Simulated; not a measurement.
# H_C in SiC (F-43m), charge −1

How does the lattice of SiC (F-43m) respond to H_C at charge −1, and which states lie at the filling edge? The model is a cell of 54 host atoms with 1 C taken out and 1 H put in.

Method: plane-wave PAW DFT, r2SCAN; relaxation and single points of a defect supercell at fixed charge in a uniform background.

**1. The structure**

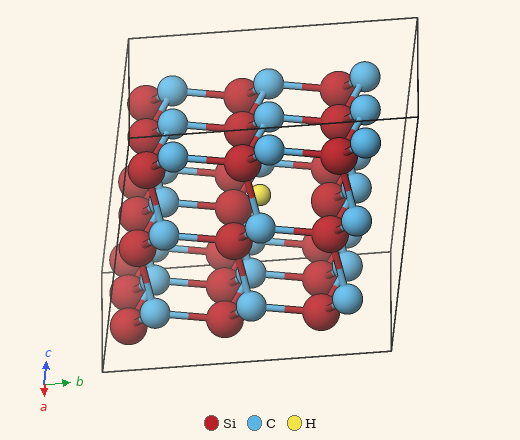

The cell as given, slightly off an axis (silicon red, carbon blue, hydrogen yellow).

The cell holds 54 atoms: 27 Si, 26 C and 1 H. Cell: a = 9.242 Å, b = 9.242 Å, c = 9.242 Å, α = 60.0°, β = 60.0°, γ = 60.0°. It derives from SiC (space group F-43m). Nearest the centre at fractional (0.417, 0.417, 0.417): H28 at 0.00 Å, Si29 at 1.89 Å, Si33 at 1.89 Å, Si45 at 1.89 Å, Si27 at 1.89 Å, C46 at 3.08 Å, C34 at 3.08 Å, C16 at 3.08 Å. The cell carries charge −1.

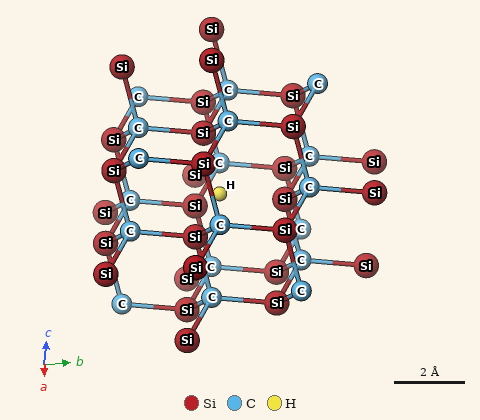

The atoms within 5 Å of the centre.

Screening for the image-charge correction: ε∞ = 7.06, ε0 = 10.43, computed on the host (DFPT, PBEsol, on the r2SCAN cell), and a cell off the functional's own equilibrium shifts the ionic part.

The cell's shortest repeat is 9.2 Å.

**2. Relaxation, r2SCAN**

Each atom starts 0.05 Å or so off its site in a random direction: a symmetric start keeps its symmetry, and would miss off-centre moves and Jahn–Teller distortions. Forces are taken on a 2×2×2 shifted mesh. The cell holds 1 electron more than the neutral one, with a uniform background that keeps it neutral on the whole.

The input, qm1.relax/input.yaml:

```yaml
crystal:
  lattice:
    - [0.0, 6.53488873, 6.53488873]
    - [6.53488873, 0.0, 6.53488873]
    - [6.53488873, 6.53488873, 0.0]
  atoms:
    - { symbol: Si, position: [0.0, 0.0, 0.0] }
    - { symbol: C, position: [0.08333333, 0.08333333, 0.08333333] }
    - { symbol: Si, position: [0.0, 0.0, 0.33333333] }
    - { symbol: C, position: [0.08333333, 0.08333333, 0.41666667] }
    - { symbol: Si, position: [0.0, 0.0, 0.66666667] }
    - { symbol: C, position: [0.08333333, 0.08333333, 0.75] }
    - { symbol: Si, position: [0.0, 0.33333333, 0.0] }
    - { symbol: C, position: [0.08333333, 0.41666667, 0.08333333] }
    - { symbol: Si, position: [0.0, 0.33333333, 0.33333333] }
    - { symbol: C, position: [0.08333333, 0.41666667, 0.41666667] }
    - { symbol: Si, position: [0.0, 0.33333333, 0.66666667] }
    - { symbol: C, position: [0.08333333, 0.41666667, 0.75] }
    - { symbol: Si, position: [0.0, 0.66666667, 0.0] }
    - { symbol: C, position: [0.08333333, 0.75, 0.08333333] }
    - { symbol: Si, position: [0.0, 0.66666667, 0.33333333] }
    - { symbol: C, position: [0.08333333, 0.75, 0.41666667] }
    - { symbol: Si, position: [0.0, 0.66666667, 0.66666667] }
    - { symbol: C, position: [0.08333333, 0.75, 0.75] }
    - { symbol: Si, position: [0.33333333, 0.0, 0.0] }
    - { symbol: C, position: [0.41666667, 0.08333333, 0.08333333] }
    - { symbol: Si, position: [0.33333333, 0.0, 0.33333333] }
    - { symbol: C, position: [0.41666667, 0.08333333, 0.41666667] }
    - { symbol: Si, position: [0.33333333, 0.0, 0.66666667] }
    - { symbol: C, position: [0.41666667, 0.08333333, 0.75] }
    - { symbol: Si, position: [0.33333333, 0.33333333, 0.0] }
    - { symbol: C, position: [0.41666667, 0.41666667, 0.08333333] }
    - { symbol: Si, position: [0.33333333, 0.33333333, 0.33333333] }
    - { symbol: H, position: [0.41666667, 0.41666667, 0.41666667] }
    - { symbol: Si, position: [0.33333333, 0.33333333, 0.66666667] }
    - { symbol: C, position: [0.41666667, 0.41666667, 0.75] }
    - { symbol: Si, position: [0.33333333, 0.66666667, 0.0] }
    - { symbol: C, position: [0.41666667, 0.75, 0.08333333] }
    - { symbol: Si, position: [0.33333333, 0.66666667, 0.33333333] }
    - { symbol: C, position: [0.41666667, 0.75, 0.41666667] }
    - { symbol: Si, position: [0.33333333, 0.66666667, 0.66666667] }
    - { symbol: C, position: [0.41666667, 0.75, 0.75] }
    - { symbol: Si, position: [0.66666667, 0.0, 0.0] }
    - { symbol: C, position: [0.75, 0.08333333, 0.08333333] }
    - { symbol: Si, position: [0.66666667, 0.0, 0.33333333] }
    - { symbol: C, position: [0.75, 0.08333333, 0.41666667] }
    - { symbol: Si, position: [0.66666667, 0.0, 0.66666667] }
    - { symbol: C, position: [0.75, 0.08333333, 0.75] }
    - { symbol: Si, position: [0.66666667, 0.33333333, 0.0] }
    - { symbol: C, position: [0.75, 0.41666667, 0.08333333] }
    - { symbol: Si, position: [0.66666667, 0.33333333, 0.33333333] }
    - { symbol: C, position: [0.75, 0.41666667, 0.41666667] }
    - { symbol: Si, position: [0.66666667, 0.33333333, 0.66666667] }
    - { symbol: C, position: [0.75, 0.41666667, 0.75] }
    - { symbol: Si, position: [0.66666667, 0.66666667, 0.0] }
    - { symbol: C, position: [0.75, 0.75, 0.08333333] }
    - { symbol: Si, position: [0.66666667, 0.66666667, 0.33333333] }
    - { symbol: C, position: [0.75, 0.75, 0.41666667] }
    - { symbol: Si, position: [0.66666667, 0.66666667, 0.66666667] }
    - { symbol: C, position: [0.75, 0.75, 0.75] }
  host:
    repeats: [3, 3, 3]
    atoms:
      - { symbol: Si, position: [0.0, 0.0, 0.0] }
      - { symbol: C, position: [0.25, 0.25, 0.25] }
total_charge: -1
basis:
  ecutwfc: 500
  xc_grid: 2
hamiltonian:
  xc: r2scan
  pseudopotentials: { kind: paw, paw: { folder: soft_1 } }
kpoints:
  mp_grid: { grid: [2, 2, 2], shift: [0.5, 0.5, 0.5] }
scf:
  occupations: { method: fixed }
  max_iter: 100
output:
  forces: true
  charged_corrections:
    epsilon: 7.06
    static_epsilon: 10.43
    defect_position: [0.416667, 0.416667, 0.416667]
relax:
  f_tol: 0.02
  max_steps: 80
  random_displacement: { amplitude: 0.05, seed: 8309 }
checkpoint:
  write: "../qm1.relax.run"
  compress: false
  write_wavefunctions: true
  write_every: 100000
```

Launch:

```bash
$ dft run input.yaml --threads 4 --pin off --max-ram 7536MiB --backend cpu --events-out ev --progress --plain --runs-dir out
```

Numbers of over 12 decimals in the logs are rounded to 6 here.

The log of the run:

```text
[... repeated set-up lines and file paths are left out, and long positions are rounded to six places ...]
Engine: dft, x86_64-unknown-linux-gnu
Pseudopotentials: kind: paw
Pseudopotential: Si, paw, valence charge 4, recommended cutoff 500 eV (meta_gga), soft_1/Si.paw
Pseudopotential: C, paw, valence charge 4, recommended cutoff 500 eV (meta_gga), soft_1/C.paw
Pseudopotential: H, paw, valence charge 1, recommended cutoff 500 eV (meta_gga), soft_1/H.paw
Functional definition: r2SCAN
  parameter k0 = 0.174
  parameter k1 = 0.065
  parameter a1 = 4.9479
  exchange = r2scan_x(k0 = k0, k1 = k1, a1 = a1)
  correlation = r2scan_c
Crystal: 54 atoms, lattice volume = 558.142 Å³
Basis set: ecut = 500 eV, 14163 PW (Γ), exchange–correlation on 144×144×144 points (8 copies of the dense FFT grid, shifted against one another)
Bands: 161, of which v1, the nominal top of the filled ones, is band 107 counted from 1 (106 counted from 0)
Symmetry: 1 space group operations
k-points: 4 of 8 (time reversal used)
Non-local potential: Si, projectors of the file, l = 0: 2, l = 1: 2, l = 2: 1
Non-local potential: C, projectors of the file, l = 0: 2, l = 1: 2, l = 2: 1
Non-local potential: H, projectors of the file, l = 0: 2, l = 1: 1
PAW form: soft (Blöchl's): semilocal exchange-correlation on the pseudo side does not see the compensation charge
PAW frozen core: Si, regenerated for the run's functional (the file was generated under x = pbe(κ = 0.804, μ = 0.219515), c = pbe(β = 0.066725))
PAW frozen core: C, regenerated for the run's functional (the file was generated under x = pbe(κ = 0.804, μ = 0.219515), c = pbe(β = 0.066725))
PAW one-centre angular grid: Si, 302 points (default); XC on 160 Gauss nodes
PAW one-centre angular grid: C, 302 points (default); XC on 219 of its mesh's 2255 points in the sphere
PAW one-centre angular grid: H, 302 points (default); XC on 160 Gauss nodes
Initial density: superposition of atomic densities (chi_scale 0.1, normalization cell, long waves kept (reshape's long-wave potential 0.08 eV rms))
Initial wavefunctions: pseudopotential atomic-orbital guess
Functional: x = r2scan, c = r2scan; τ floored in thin density (d = 2e-4 eV/Å³)
SCF iter   1: F=—  HF=-23837.739732 eV  |F-HF|=—  |Δ(HF+E_count)|=         —  Δρ=1.28e-1  dr2=1.13e2  dr2_τ=1.33e1  ethr=3.10e-3  ⟨swp⟩=5.0  Hψ=2251  notcnv=0  defer=206
preconditioner: auto → Resta (q_TF=auto, 2.325 Å⁻¹)  ε∞=3.9  [insulator: Δε(μ)=0.013 eV  Ē_g=13.450 eV  n_scr=112 (ndim 8)  ℏωp=23.0 eV  f_vac=0.000  ε∞_Penn≈3.9]
SCF iter   2: F=—  HF=-23810.171290 eV  |F-HF|=—  |Δ(HF+E_count)|=    2.76e1  Δρ=4.73e-2  dr2=1.15e1  dr2_τ=1.30e0  ethr=3.10e-3  ⟨swp⟩=3.5  Hψ=1417  notcnv=0  defer=206
SCF iter   3: F=—  HF=-23810.858546 eV  |F-HF|=—  |Δ(HF+E_count)|=   6.87e-1  Δρ=1.88e-2  dr2=1.71e0  dr2_τ=4.58e-2  ethr=3.10e-3  ⟨swp⟩=3.2  Hψ=1011  notcnv=0  defer=206
SCF iter   4: F=—  HF=-23811.207101 eV  |F-HF|=—  |Δ(HF+E_count)|=   3.49e-1  Δρ=7.76e-3  dr2=1.74e0  dr2_τ=1.72e-2  ethr=8.01e-4  ⟨swp⟩=3.0  Hψ=721  notcnv=0  defer=206
SCF iter   5: F=—  HF=-23811.040786 eV  |F-HF|=—  |Δ(HF+E_count)|=   1.66e-1  Δρ=1.47e-3  dr2=1.53e-2  dr2_τ=6.38e-4  ethr=8.01e-4  ⟨swp⟩=3.0  Hψ=699  notcnv=0  defer=208
SCF iter   6: F=—  HF=-23811.041975 eV  |F-HF|=—  |Δ(HF+E_count)|=   1.19e-3  Δρ=7.32e-4  dr2=5.95e-3  dr2_τ=1.62e-4  ethr=7.16e-6  ⟨swp⟩=3.0  Hψ=793  notcnv=0  defer=208
SCF iter   7: F=—  HF=-23811.042206 eV  |F-HF|=—  |Δ(HF+E_count)|=   2.31e-4  Δρ=6.07e-4  dr2=5.16e-3  dr2_τ=8.98e-5  ethr=2.78e-6  ⟨swp⟩=2.2  Hψ=739  notcnv=0  defer=208
SCF iter   8: F=—  HF=-23811.041867 eV  |F-HF|=—  |Δ(HF+E_count)|=   3.39e-4  Δρ=1.21e-4  dr2=8.30e-5  dr2_τ=4.91e-6  ethr=2.41e-6  ⟨swp⟩=1.8  Hψ=506  notcnv=0  defer=208
SCF iter   9: F=-23811.041905 eV  HF=-23811.041903 eV  |F-HF|=2.10e-6  |Δ(HF+E_count)|=   3.56e-5  Δρ=3.72e-5  dr2=6.34e-6  dr2_τ=2.63e-7  ethr=4.67e-9  ⟨swp⟩=3.5  Hψ=2354  notcnv=0
SCF 1 converged in 9 iterations: F = -23811.041905 eV  dr2 = 6.34e-6
  greatest PAW one-centre occupation: 0.667 electrons in one spin orbital (limit 2), on the C atom at site 21 (counted from 0), in its partial waves of l = 0
relax step   1: F+E_penalty+E_count = -23811.04190466 eV  Δ(F+E_penalty+E_count) = +0.000e0 eV  max|allowed force component| = 2.092e0 eV/Å  Δτ_max = 0.0000 Å  (9 SCF iters, dr2 threshold 1.00e-5 eV, accepted)
[... the SCF cycles and remarks between the steps are left out from here to the last step ...]
relax step   2: F+E_penalty+E_count = -23812.27763654 eV  Δ(F+E_penalty+E_count) = -1.236e0 eV  max|allowed force component| = 1.162e0 eV/Å  Δτ_max = 0.0553 Å  (6 SCF iters, dr2 threshold 1.00e-4 eV, accepted)
relax step   3: F+E_penalty+E_count = -23812.84056464 eV  Δ(F+E_penalty+E_count) = -5.629e-1 eV  max|allowed force component| = 8.240e-1 eV/Å  Δτ_max = 0.1354 Å  (6 SCF iters, dr2 threshold 8.44e-5 eV, accepted)
relax step   4: F+E_penalty+E_count = -23813.15025549 eV  Δ(F+E_penalty+E_count) = -3.097e-1 eV  max|allowed force component| = 8.394e-1 eV/Å  Δτ_max = 0.1952 Å  (5 SCF iters, dr2 threshold 1.00e-4 eV, accepted)
relax step   5: F+E_penalty+E_count = -23813.35372369 eV  Δ(F+E_penalty+E_count) = -2.035e-1 eV  max|allowed force component| = 1.385e0 eV/Å  Δτ_max = 0.1952 Å  (5 SCF iters, dr2 threshold 1.00e-4 eV, accepted)
relax step   6: F+E_penalty+E_count = -23813.52409546 eV  Δ(F+E_penalty+E_count) = -1.704e-1 eV  max|allowed force component| = 6.987e-1 eV/Å  Δτ_max = 0.1061 Å  (4 SCF iters, dr2 threshold 1.00e-4 eV, accepted)
relax step   7: F+E_penalty+E_count = -23813.65513126 eV  Δ(F+E_penalty+E_count) = -1.310e-1 eV  max|allowed force component| = 3.963e-1 eV/Å  Δτ_max = 0.1977 Å  (5 SCF iters, dr2 threshold 1.00e-4 eV, accepted)
relax step   8: F+E_penalty+E_count = -23813.72310153 eV  Δ(F+E_penalty+E_count) = -6.797e-2 eV  max|allowed force component| = 5.307e-1 eV/Å  Δτ_max = 0.1359 Å  (4 SCF iters, dr2 threshold 4.00e-5 eV, accepted)
relax step   9: F+E_penalty+E_count = -23813.79112681 eV  Δ(F+E_penalty+E_count) = -6.803e-2 eV  max|allowed force component| = 4.490e-1 eV/Å  Δτ_max = 0.1950 Å  (5 SCF iters, dr2 threshold 9.06e-5 eV, accepted)
relax step  10: F+E_penalty+E_count = -23813.83321635 eV  Δ(F+E_penalty+E_count) = -4.209e-2 eV  max|allowed force component| = 3.189e-1 eV/Å  Δτ_max = 0.0486 Å  (4 SCF iters, dr2 threshold 1.00e-4 eV, accepted)
relax step  11: F+E_penalty+E_count = -23813.85665832 eV  Δ(F+E_penalty+E_count) = -2.344e-2 eV  max|allowed force component| = 2.414e-1 eV/Å  Δτ_max = 0.1123 Å  (5 SCF iters, dr2 threshold 5.13e-5 eV, accepted)
relax step  12: F+E_penalty+E_count = -23813.86722120 eV  Δ(F+E_penalty+E_count) = -1.056e-2 eV  max|allowed force component| = 1.027e-1 eV/Å  Δτ_max = 0.0203 Å  (4 SCF iters, dr2 threshold 2.94e-5 eV, accepted)
relax step  13: F+E_penalty+E_count = -23813.86329357 eV  Δ(F+E_penalty+E_count) = +3.928e-3 eV  max|allowed force component| = 1.601e-1 eV/Å  Δτ_max = 0.0270 Å  (5 SCF iters, dr2 threshold 1.91e-6 eV, rejected (line search))
relax step  14: F+E_penalty+E_count = -23813.86923068 eV  Δ(F+E_penalty+E_count) = -2.009e-3 eV  max|allowed force component| = 2.972e-2 eV/Å  Δτ_max = 0.0131 Å  (6 SCF iters, accepted)
relax step  15: F+E_penalty+E_count = -23813.86963887 eV  Δ(F+E_penalty+E_count) = -4.082e-4 eV  max|allowed force component| = 2.011e-2 eV/Å  Δτ_max = 0.0105 Å  (5 SCF iters, accepted)
SCF iter   1: F=—  HF=-23813.870079 eV  |F-HF|=—  |Δ(HF+E_count)|=         —  Δρ=3.04e-4  dr2=5.38e-4  dr2_τ=2.46e-4  ethr=1.64e-6  ⟨swp⟩=5.0  Hψ=1295  notcnv=0  defer=208
SCF iter   2: F=—  HF=-23813.870049 eV  |F-HF|=—  |Δ(HF+E_count)|=   3.08e-5  Δρ=1.64e-4  dr2=1.25e-4  dr2_τ=1.61e-6  ethr=2.51e-7  ⟨swp⟩=3.0  Hψ=1000  notcnv=0  defer=208
SCF iter   3: F=—  HF=-23813.870043 eV  |F-HF|=—  |Δ(HF+E_count)|=   5.55e-6  Δρ=3.44e-5  dr2=6.44e-6  dr2_τ=6.53e-7  ethr=5.86e-8  ⟨swp⟩=2.0  Hψ=777  notcnv=0  defer=191
SCF iter   4: F=—  HF=-23813.869825 eV  |F-HF|=—  |Δ(HF+E_count)|=   2.18e-4  Δρ=7.68e-6  dr2=2.72e-7  dr2_τ=6.20e-9  ethr=3.01e-9  ⟨swp⟩=2.0  Hψ=781  notcnv=0  defer=191
SCF iter   5: F=-23813.869825 eV  HF=-23813.869825 eV  |F-HF|=4.85e-9  |Δ(HF+E_count)|=   1.83e-7  Δρ=1.82e-6  dr2=1.90e-8  dr2_τ=2.34e-9  ethr=4.67e-11  ⟨swp⟩=5.0  Hψ=2252  notcnv=0
SCF 16 converged in 5 iterations: F = -23813.869825 eV  dr2 = 1.90e-8
relax step  16: F+E_penalty+E_count = -23813.86982545 eV  Δ(F+E_penalty+E_count) = -1.866e-4 eV  max|allowed force component| = 9.796e-3 eV/Å  Δτ_max = 0.0050 Å  (5 SCF iters, accepted)
NSCF: frozen V_eff on 4 k-points
the band table was solved once a step of the walk had ended and its energy, with any forces and stress, was formed, with the checks that follow a solve (3719 applications of the Hamiltonian). They found nothing against the state; [...]
iter 1 solved again at ethr=8.89e-12 eV; its pass at ethr=3.10e-3 eV (dr2=1.90e-8 eV) is discarded
SCF iter   1: F=—  HF=-23813.869825 eV  |F-HF|=—  |Δ(HF+E_count)|=         —  Δρ=1.82e-6  dr2=1.90e-8  dr2_τ=2.34e-9  ethr=8.89e-12  ⟨swp⟩=1.0  Hψ=1800  notcnv=0
SCF iter   2: F=-23813.869825 eV  HF=-23813.869825 eV  |F-HF|=1.98e-9  |Δ(HF+E_count)|=  6.11e-10  Δρ=8.20e-7  dr2=2.89e-9  dr2_τ=1.98e-10  ethr=8.89e-12  ⟨swp⟩=4.0  Hψ=1503  notcnv=0
SCF 17 converged in 2 iterations: F = -23813.869825 eV  dr2 = 2.89e-9
NSCF: frozen V_eff on 4 k-points
the band table was solved once a step of the walk had ended and its energy, with any forces and stress, was formed, with the checks that follow a solve (2422 applications of the Hamiltonian). They found nothing against the state; [...]
SCF converged after 2 iterations
Free energy (F): -23813.869825 eV
Harris-Foulkes:  -23813.869825 eV  (|F-HF|=1.98e-9)
Internal energy: -23813.869825 eV  (E = F + TS)
E sigma→0 (E₀):  -23813.869825 eV
Fermi energy:    11.328191 eV
--- Per-component energies (eV) ---
  E_band       = 669.263195
  E_kinetic    = 3549.228112
  E_local      = -2556.438619  (includes V_loc(G=0)·N_el)
  E_nonlocal   = 1170.066961
  E_hartree    = 874.171542
  E_xc         = -2709.289094
  E_vxc        = -3141.590952  (∫ρ·V_xc dr)
  E_paw        = -16637.281153  (= ΣΔE_a)
  E_vpaw       = -246.578157  (= ΣTr[D̂ρ^β])
  E_aug_tail   = 0.000312  (compensation charges beyond the density's cutoff)
  E_vtau       = 146.232489  (kinetic-family band-sum trace: ∫τ·v_τ [+ j·A + Jᵃ·Aᵃ] dr)
  E_ewald      = -7501.620071
  E_core_change = -2.707815  (= ΣΔE_core)
  E_smearing   = -0.000000  (= −TS)
  E_closure    = -0.000000  (closes the sum)
  E_deformation_potential = -17.914490  (in the stress; not in F)
  Σ components = -23813.869825   (vs F -23813.869825, Δ=0.00e0)
--- Forces (eV/Å), atoms counted from 1 ---
  atom   1  Si     0.00129950    -0.00237298    -0.00056210
  atom   2  C      0.00093868     0.00016463     0.00053673
  [... 9 atoms left out ...]
  atom  12  C     -0.00144227    -0.00425248     0.00347530
  [... 3 atoms left out ...]
  atom  16  C     -0.00680042     0.00504349     0.00393453
  [... 10 atoms left out ...]
  atom  27  Si    -0.00098132    -0.00847178    -0.00860376
  atom  28  H      0.00070230     0.00509745     0.00243417
  atom  29  Si     0.00588133    -0.00714716    -0.00532050
  atom  30  C     -0.00976248    -0.00691280    -0.00441325
  [... 2 atoms left out ...]
  atom  33  Si     0.00427937     0.00795905     0.00671090
  atom  34  C     -0.00241934    -0.00085091    -0.00467873
  [... 10 atoms left out ...]
  atom  45  Si    -0.00327209     0.00703878     0.00427623
  atom  46  C     -0.00217412     0.00115874    -0.00212006
  [... 8 atoms left out ...]
  max |Σ_I F_I| component: 1.82e-3 eV/Å
--- Charged-cell corrections in eV (Makov–Payne, q = -1.000 e, ε = 10.430) ---
  F (periodic)     = -23813.869825  (uncorrected; the corrections below are reported, never added to it)
  E_corr1          = +0.242156  (monopole, q²α_M/2εL)
  F Makov-Payne    = -23813.627669  (F + E_corr1; no measured alignment; for a localised charge, not one spread in a band: unchecked)
  no potential alignment in this run, which stands beside a crystal: run the host's input off dft write-host-input, and read the two finished runs by dft place-levels (neither reads a slab, a wire or a sheet, whose cell leaves a vacuum)
--- Band table (eV) ---
  k-point 0: bands = ["-6.7900", "-5.6978", "-5.0426", "-5.0288", [... 153 left out ...] "17.7761", "17.8856", "18.0354", "18.2267"]
  k-point 1: bands = ["-6.4243", "-6.0646", "-5.6885", "-5.3686", [... 153 left out ...] "17.7730", "17.8349", "17.9530", "17.9865"]
  [... further k-points left out ...]
--- Relaxed structure (16 steps of the walk, 15 accepted, 0 SCFs on fresh bases) ---
  F+E_penalty+E_count = -23813.86982545 eV   max|allowed force component| = 9.796e-3 eV/Å
  atoms:
    - { symbol: Si, position: [-0.000224, 0.001451, -0.000448] }
    - { symbol: C, position: [0.084982, 0.083636, 0.081783] }
    [... 9 atoms left out ...]
    - { symbol: C, position: [0.080830, 0.422184, 0.748504] }
    [... 3 atoms left out ...]
    - { symbol: C, position: [0.080338, 0.750527, 0.420439] }
    [... 10 atoms left out ...]
    - { symbol: Si, position: [0.329342, 0.332442, 0.329714] }
    - { symbol: H, position: [0.490411, 0.344060, 0.341628] }
    - { symbol: Si, position: [0.331898, 0.357816, 0.646515] }
    - { symbol: C, position: [0.415586, 0.421828, 0.748989] }
    [... 2 atoms left out ...]
    - { symbol: Si, position: [0.331025, 0.648294, 0.355933] }
    - { symbol: C, position: [0.415419, 0.750721, 0.419743] }
    [... 10 atoms left out ...]
    - { symbol: Si, position: [0.674971, 0.332088, 0.330695] }
    - { symbol: C, position: [0.753783, 0.417919, 0.415948] }
    [... 8 atoms left out ...]
```

The job ended after 3.7 min (4 threads of Intel Xeon Platinum 8259CL at 2.50GHz (Skylake/Cascade Lake), shared host; peak memory 2.8 GiB; 14 min of CPU time).

(Continued in part 2 of 2.)

[Logs are printed without paths, hosts, clocks, repeated set-up lines and the standing remarks that a program may print on its own settings, such as how far it seeks lower states.]

[Hosts, paths, dates, database ids (printed as entryN), source tags and the programs' standing remarks are cut or masked in the printed files.]

[A defect's name tells the site on which it was built; relaxed atoms can leave that site.]

[For some hosts the program warned that the k-mesh of the response run may be too coarse for force constants and the static dielectric constant; such warnings are not shown here.]
